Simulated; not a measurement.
## A failed many-body run on BaS (Fm-3m)

What is wrong with this input for BaS (Fm-3m)?

Method: G0W0 on PBE, plane waves, PAW; PAW set soft_1.

**1. The starting structure**

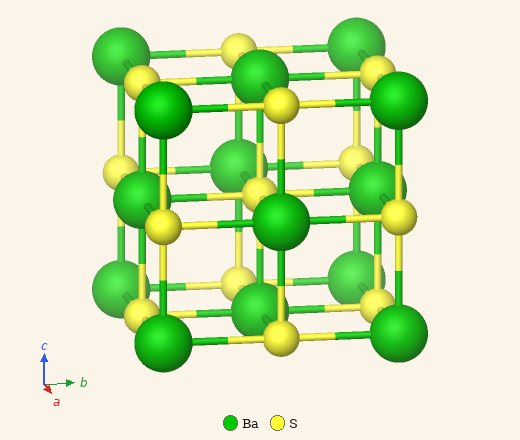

The cell as given, slightly off an axis (barium green, sulfur yellow). This picture shows the conventional cell, with its axes. Some periodic images of atoms are drawn too.

The cell and positions come from the Crystallography Open Database and are kept as given unless a step says otherwise. Spin-orbit coupling is left out unless a step names it.

**2. First try**

File input.yaml:

```yaml
crystal:
  lattice:
    - [0.0, 3.19375, 3.19375]
    - [3.19375, 0.0, 3.19375]
    - [3.19375, 3.19375, 0.0]
  atoms:
    - { symbol: Ba, position: [0.0, 0.0, 0.0] }
    - { symbol: S, position: [0.5, 0.5, 0.5] }
kpoints:
  mp_grid: { grid: [4, 4, 4] }
hamiltonian:
  xc: pbe
  pseudopotentials: { kind: paw, paw: { folder: soft_1 } }
scf:
  occupations: { method: fixed }
gw:
  n_empty_bands: 4
  ecut_chi: 40
  qp_bands: [v2, c2]
  qp_kpoints: band_edges
  screening: { model: contour_deformation }
```

Started as:

```
> dft run input.yaml --threads 24 --pin off --max-ram 82944MiB --backend cuda --events-out ev --progress --plain --runs-dir out --devices 1 --max-vram 78GiB
```

Numbers of over 12 decimals in the logs are rounded to 6 here.

Log:

```text
GPUs: using 1 of 1 available (devices: 1).
Engine: dft, aarch64-unknown-linux-gnu
Pseudopotentials: kind: paw
Pseudopotential: Ba, paw, valence charge 10, recommended cutoff 420 eV (normal), soft_1/Ba.paw
Pseudopotential: S, paw, valence charge 6, recommended cutoff 420 eV (normal), soft_1/S.paw
Functional definition: PBE
  parameter kappa = 0.804
  parameter beta = 0.066725
  exchange = pbe_x(kappa = kappa, mu = beta*pi^2/3)
  correlation = pbe_c(beta = beta)
device memory: the entry about to start is reckoned to put 2.0 GiB on a device that reports 170.3 GiB free (of which the cap on the GPU budget leaves the run 78.0 GiB)
GPU FFT provider: cuFFT
GPU libraries: cuBLAS 13.8.1, cuFFT 12.4.0, cuSOLVER 12.3.2
GPU matrix products: emulated (plane waves: as basis.precision tells), large ones in fixed point in workspaces of 1.00 GiB
Crystal: 2 atoms, lattice volume = 65.153 Å³
Basis set: ecut = 420 eV, 1243 PW (Γ)
Bands: 12, of which v1, the nominal top of the filled ones, is band 8 counted from 1 (7 counted from 0)
Symmetry: 48 space group operations
Space group: Fm-3m (ITA 225), of the structure as read, at distance tolerance 4.0e-5 Å
k-points: 8 of 64
Non-local potential: Ba, projectors of the file, l = 0: 3, l = 1: 2, l = 2: 2, l = 3: 2
Non-local potential: S, projectors of the file, l = 0: 2, l = 1: 2, l = 2: 1
PAW form: soft (Blöchl's): semilocal exchange-correlation on the pseudo side does not see the compensation charge
PAW one-centre angular grid: Ba, 194 points (default); XC on 64 Gauss nodes
PAW one-centre angular grid: S, 110 points (default); XC on 64 Gauss nodes
Initial density: superposition of atomic densities (chi_scale 0.1, normalization cell, long waves kept (reshape's long-wave potential 0.00 eV rms))
Initial wavefunctions: pseudopotential atomic-orbital guess
GPU buffer pool allocated for 32768 grid points (all kernels)
GPU transforms: local potential and band sums: pruned to the plane-wave sphere, on 30×32×32
Functional: x = pbe(κ = 0.804, μ = 0.219515), c = pbe(β = 0.066725)
SCF iter   1: F=—  HF=-6856.108006 eV  |F-HF|=—  |Δ(HF+E_count)|=         —  Δρ=2.16e-2  dr2=4.94e-1  ethr=3.10e-3  ⟨swp⟩=5.5  Hψ=562  notcnv=0  defer=10
preconditioner: auto → none  [insulator: Δε(μ)=1.834 eV  Ē_g=11.949 eV  n_scr=14 (ndim 8)  ℏωp=17.2 eV  f_vac=0.000  ε∞_Penn≈3.1]
SCF iter   2: F=—  HF=-6856.002730 eV  |F-HF|=—  |Δ(HF+E_count)|=   1.05e-1  Δρ=8.94e-3  dr2=9.05e-2  ethr=3.08e-3  ⟨swp⟩=3.9  Hψ=253  notcnv=0  defer=13
SCF iter   3: F=—  HF=-6856.012124 eV  |F-HF|=—  |Δ(HF+E_count)|=   9.39e-3  Δρ=4.85e-3  dr2=1.70e-2  ethr=5.66e-4  ⟨swp⟩=2.0  Hψ=140  notcnv=0  defer=12
SCF iter   4: F=—  HF=-6856.016046 eV  |F-HF|=—  |Δ(HF+E_count)|=   3.92e-3  Δρ=9.22e-4  dr2=9.00e-4  ethr=1.06e-4  ⟨swp⟩=2.4  Hψ=143  notcnv=0  defer=12
SCF iter   5: F=—  HF=-6856.016626 eV  |F-HF|=—  |Δ(HF+E_count)|=   5.81e-4  Δρ=1.25e-4  dr2=7.59e-6  ethr=5.62e-6  ⟨swp⟩=3.1  Hψ=165  notcnv=0  defer=13
SCF iter   6: F=—  HF=-6856.016641 eV  |F-HF|=—  |Δ(HF+E_count)|=   1.46e-5  Δρ=2.31e-5  dr2=7.00e-7  ethr=4.74e-8  ⟨swp⟩=2.1  Hψ=157  notcnv=0  defer=8
SCF iter   7: F=-6856.016641 eV  HF=-6856.016641 eV  |F-HF|=1.12e-9  |Δ(HF+E_count)|=   2.56e-7  Δρ=1.85e-6  dr2=2.37e-9  ethr=6.25e-10  ⟨swp⟩=6.6  Hψ=635  notcnv=0
SCF 1 converged in 7 iterations: F = -6856.016641 eV  dr2 = 2.37e-9
[...]
device memory: the entry about to start is reckoned to put 3.1 GiB on a device that reports 170.3 GiB free (of which the cap on the GPU budget leaves the run 78.0 GiB)
NSCF: frozen V_eff on 8 k-points
[...]
device memory: the entry about to start is reckoned to put 2.2 GiB on a device that reports 170.3 GiB free (of which the cap on the GPU budget leaves the run 78.0 GiB)
NSCF: frozen V_eff on 8 k-points
G₀W₀ screening: q 1/8
[... further progress lines ...]
[...]
Fermi energy:    5.808615 eV
--- Per-component energies (eV) ---
  E_band       = -50.682005
  E_kinetic    = 265.806732
  E_local      = -433.921119  (includes V_loc(G=0)·N_el)
  E_nonlocal   = 127.501678
  E_hartree    = 126.813224
  E_xc         = -288.117870
  E_vxc        = -212.088604  (∫ρ·V_xc dr)
  E_paw        = -5803.861720  (= ΣΔE_a)
  E_vpaw       = -51.606486  (= ΣTr[D̂ρ^β])
  E_aug_tail   = -0.000002  (compensation charges beyond the density's cutoff)
  E_ewald      = -850.237565
  E_smearing   = -0.000000  (= −TS)
  E_closure    = -0.000000  (closes the sum)
  Σ components = -6856.016641   (vs F -6856.016641, Δ=0.00e0)
--- Band table (eV; the first three rows and the last of 8) ---
  k-point 0: bands = [... 4 lower, -4.4796, 5.8086, 5.8086, 5.8086, 9.4954, 9.7703, 9.7703, 9.7703]
  k-point 1: bands = [... 4 lower, -3.6884, 4.7127, 5.2296, 5.2296, 9.9301, 10.6110, 10.6110, 11.2753]
  k-point 2: bands = [... 4 lower, -3.2288, 3.9527, 4.7957, 4.7957, 11.3587, 11.4422, 12.2154, 12.2154]
  k-point 7: bands = [... 4 lower, -3.8362, 4.7503, 5.3850, 5.3850, 10.1022, 10.1022, 12.1710, 12.7256]
--- G₀W₀: contour deformation, 5 samples at zero and on the imaginary axis and 2 off it, 64 q-points, 4 empty bands' worth ---
  eigenvalues of the whole cell's RPA ε∞ on this k-mesh (on a slab, of 1 + 4πα/V) = 4.0574, 4.0574, 4.0574; static W/v taken at q = 0 is 0.246461
  bands read: the sum over 12 bands ends inside a degenerate multiplet in 2 slots, whose members it reads at an even weight; the widest, k=3: bands 12 to 13 (counted from 1) at 1/2 each
  gw.qp_kpoints: band_edges: 6 of 8 stored k-points solved, in 1 pass; an edge of the gap read off the rows below is read off those points alone
    valence top: of the k-points left out ik 1 came nearest to being solved in a further pass, in band 8 (counted from 1, as in the quasiparticle table): it holds the edge there only if its correction is more favourable than any solved in that band by at least 0.579 eV; those differ by 0.169 eV
    conduction bottom: of the k-points left out ik 4 came nearest to being solved in a further pass, in band 9 (counted from 1, as in the quasiparticle table): it holds the edge there only if its correction is more favourable than any solved in that band by at least 1.279 eV; those differ by 0.434 eV
  `?` marks the rows in doubt; gw_qp.tsv's column doubts and the gw_qp event give each row's grounds
    ik  band        ε_KS         Σx   Σc(E_QP)       V_xc       Z   E_QP_lin       E_QP  E_QP is
     0     7      5.8086   -17.6004     3.0106   -14.5689  0.7681     5.7877     5.7877  root
     0     8      5.8086   -17.6004     3.0106   -14.5689  0.7681     5.7877     5.7877  root
     0     9      9.4954    -5.5856    -2.2793    -9.6112  0.8286    11.3264    11.2416  root
     0    10      9.7703    -5.4150    -2.4447    -9.9499  0.8238    12.0335    11.8605  root ?
     2     7      4.7957   -16.7367     3.1951   -13.3514  0.7430     4.6044     4.6055  root
     2     8      4.7957   -16.7367     3.1951   -13.3514  0.7430     4.6044     4.6055  root
     2     9     11.3587    -4.9556    -2.4405    -9.4392  0.8126    13.5578    13.4018  root ?
     2    10     11.4422    -6.9739    -2.8904   -11.9418  0.7739    13.6941    13.5197  root ?
     3     7      5.6681   -17.4671     3.0059   -14.3919  0.7664     5.5987     5.5989  root
     3     8      5.6681   -17.4671     3.0059   -14.3919  0.7664     5.5987     5.5989  root
     3     9      8.6845    -4.8924    -2.3477    -9.0141  0.8224    10.5461    10.4586  root
     3    10     10.5844    -6.0577    -2.2994   -10.4866  0.8317    12.9060    12.7139  root ?
     5     7      4.8727   -16.8856     3.1940   -13.5161  0.7450     4.6962     4.6972  root
     5     8      5.4097   -17.0748     2.9836   -13.9519  0.7636     5.2699     5.2704  root
     5     9     10.3040    -5.9686    -2.5284   -10.5260  0.8080    12.4911    12.3330  root ?
     5    10     11.1467    -5.7185    -2.6325   -10.8212  0.8060    13.7387    13.6169  root ?
     6     7      5.7035   -17.7308     3.0176   -14.6213  0.7668     5.6114     5.6117  root
     6     8      5.7035   -17.7308     3.0176   -14.6213  0.7668     5.6114     5.6117  root
     6     9      8.0106    -4.7777    -2.2678    -8.6547  0.8223     9.6811     9.6198  root
     6    10     11.8299    -7.4755    -1.8337   -12.5904  0.8621    15.2993    15.1112  root ?
     7     7      5.3850   -17.2865     3.0089   -14.0996  0.7634     5.2060     5.2069  root
     7     8      5.3850   -17.2865     3.0089   -14.0996  0.7634     5.2060     5.2069  root
     7     9     10.1022    -5.7881    -2.5323   -10.3166  0.8075    12.2355    12.0984  root ?
     7    10     10.1022    -5.7881    -2.5323   -10.3166  0.8075    12.2355    12.0984  root ?
[key lines of the parts left out:]
SCF converged after 7 iterations
Free energy (F): -6856.016641 eV
```

It took 1.6 s on 1 × NVIDIA GB200 (shared by 2 runs) with 24 threads of Arm Neoverse V2, shared host; peak memory 1.1 GiB.

**What went wrong?**

The run ended normally, though the input holds a fault or crude settings.

The fault: four empty bands in G0W0. The sums over empty states are cut off almost at the gap, so screening and correlation are far from complete.

It printed a gap of 3.83 eV, which is an artefact of the settings.

**3. A better input**

G0W0 replaces the xc potential by the self-energy, built once from these orbitals. Only a window of levels is corrected, while the sums run over the empty bands that the input names. This step takes PAW set soft_1 files.

input.yaml, as its differences from that of step 2:

```diff
@@ -16,4 +16,4 @@
 gw:
-  n_empty_bands: 4
-  ecut_chi: 40
+  n_empty_bands: 194
+  ecut_chi: 120
   qp_bands: [v2, c2]
```

Log:

```text
GPUs: using 1 of 1 available (devices: 1).
[...]
GPU FFT provider: cuFFT
GPU libraries: cuBLAS 13.8.1, cuFFT 12.4.0, cuSOLVER 12.3.2
[...]
Crystal: 2 atoms, lattice volume = 65.153 Å³
Basis set: ecut = 420 eV, 1243 PW (Γ)
Bands: 12, of which v1, the nominal top of the filled ones, is band 8 counted from 1 (7 counted from 0)
[... 1 set-up line as in the run before ...]
[...]
k-points: 8 of 64
[...]
GPU buffer pool allocated for 32768 grid points (all kernels)
[...]
SCF iter   1: F=—  HF=-6856.108006 eV  |F-HF|=—  |Δ(HF+E_count)|=         —  Δρ=2.16e-2  dr2=4.94e-1  ethr=3.10e-3  ⟨swp⟩=5.5  Hψ=562  notcnv=0  defer=10
[...]
SCF iter   7: F=-6856.016641 eV  HF=-6856.016641 eV  |F-HF|=1.12e-9  |Δ(HF+E_count)|=   2.56e-7  Δρ=1.85e-6  dr2=2.37e-9  ethr=6.25e-10  ⟨swp⟩=6.6  Hψ=635  notcnv=0
SCF 1 converged in 7 iterations: F = -6856.016641 eV  dr2 = 2.37e-9
[...]
0     7      5.8086   -17.6004     2.1359   -14.5689  0.7516     4.8973     4.9132  root
     0     8      5.8086   -17.6004     2.1359   -14.5689  0.7516     4.8973     4.9132  root
     0     9      9.4954    -5.5856    -3.7715    -9.6112  0.8057     9.7505     9.7495  root
     0    10      9.7703    -5.4150    -4.0077    -9.9499  0.7979    10.3023    10.2975  root
     2     7      4.7957   -16.7367     2.4265   -13.3514  0.7397     3.8133     3.8369  root
     2     8      4.7957   -16.7367     2.4265   -13.3514  0.7397     3.8133     3.8369  root
     2     9     11.3587    -4.9556    -4.0606    -9.4392  0.7856    11.7837    11.7817  root
     2    10     11.4422    -6.9739    -4.4135   -11.9418  0.7622    12.0045    11.9966  root
[...]
7     7      5.3850   -17.2865     2.2283   -14.0996  0.7531     4.4066     4.4264  root
     7     8      5.3850   -17.2865     2.2283   -14.0996  0.7531     4.4066     4.4264  root
     7     9     10.1022    -5.7881    -4.0316   -10.3166  0.7873    10.6019    10.5990  root
     7    10     10.1022    -5.7881    -4.0316   -10.3166  0.7873    10.6019    10.5990  root
[key lines of the parts left out:]
SCF converged after 7 iterations
Free energy (F): -6856.016641 eV
Fermi energy:    5.808615 eV
```

Run time: 2.7 s. Hardware: 1 × NVIDIA GB200 (shared by 2 runs) with 24 threads; peak memory 1.3 GiB.

This step gave:

| Item | Value |
| --- | --- |
| bands summed | 202 |
| RPA ε∞ on this mesh (eigenvalues) | 4.646, 4.646, 4.646 |
| plane waves in the screening matrix | 181 |
| q-points in the mesh | 64 |
| G0W0 gap on the mesh | 3.408 eV |
| k of the valence top | 0, 0, 0 |
| k of the conduction bottom | 0, -0.5, -0.5 |
| starting gap on the mesh | 2.202 eV |
| Z at the valence top | 0.7516 |
| Z at the conduction bottom | 0.8082 |
| least direct G0W0 gap on the computed points | 3.538 eV |

The gap on the mesh goes from 2.20 eV to 3.41 eV, a correction of +1.21 eV. Between the two edge states, bare exchange in place of the xc potential would open the gap by 6.91 eV, and correlation takes back 5.70 eV.

**4. Summary of results**

```
first try  : converged after 1.6 s
better run : G0W0 gap on the mesh 3.41 eV (4×4×4 mesh, 194 empty bands, screening to 120 eV, PAW set soft_1 files)
```

What this shows: The second run differs in: empty bands and screening cutoff (eV). Bands and cutoff are finite, so the gap is not at the basis limit. The miss can reach some tenths of an eV and take either sign; the mesh is an error of its own. The many-body steps are scalar-relativistic: spin-orbit coupling is not in them.

[Paths, hosts, dates, memory and timing lines, banners, echoed tables and standing remarks are left out of the program output.]

[Logs are printed without paths, hosts, clocks, repeated set-up lines and the standing remarks that a program may print on its own settings, such as how far it seeks lower states.]

[Runs of the session that timed out or met a known fault of the program may be left out.]

[Cells called generated may have been cut or substituted from an entry of the Crystallography Open Database or the Materials Project.]

[Hosts, paths, dates, database ids (printed as entryN), source tags and the programs' standing remarks are cut or masked in the printed files.]
